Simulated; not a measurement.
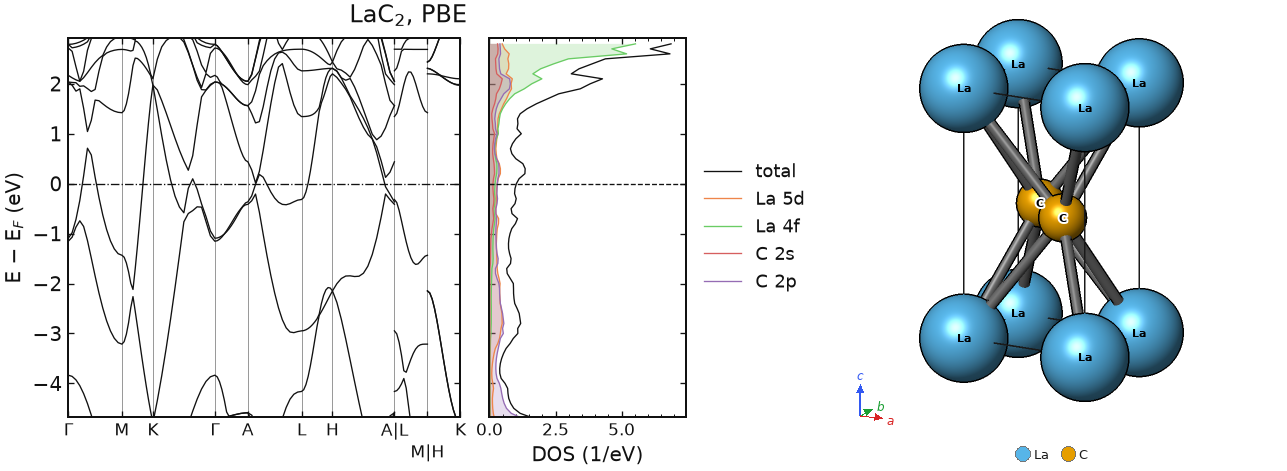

Write a caption that states what the plot shows.

Band structure and density of states of LaC₂, space group P6/mmm, 3 atoms in the cell, beside the structure. DFT PBE, scalar-relativistic, plane waves, PAW, no spin polarisation, 18×18×12 k mesh, 420 eV cutoff. Energies are counted from the Fermi level. The partial curves are projected on Löwdin-orthogonalised atomic shells.

A metal: bands cross the Fermi level along this path. Bands cross the Fermi level on Γ–M, M–K, K–Γ, A–L, L–H and H–A, and not on Γ–A, L–M and H–K. At Γ the nearest levels lie 1.09 eV below and 2.04 eV above the Fermi level. The density of states at the Fermi level is about 1.1 per eV and cell (mean within 0.25 eV), or 0.36 per atom.

The structure is an invented one, so it need not be a known or stable phase.

Timing: the PBE single point behind this (3 atoms in its input) took 31 s of wall time on one thread of Arm Neoverse V2, with a peak memory of 0.49 GiB. The host was shared, so the time is rough. The program was a development build.
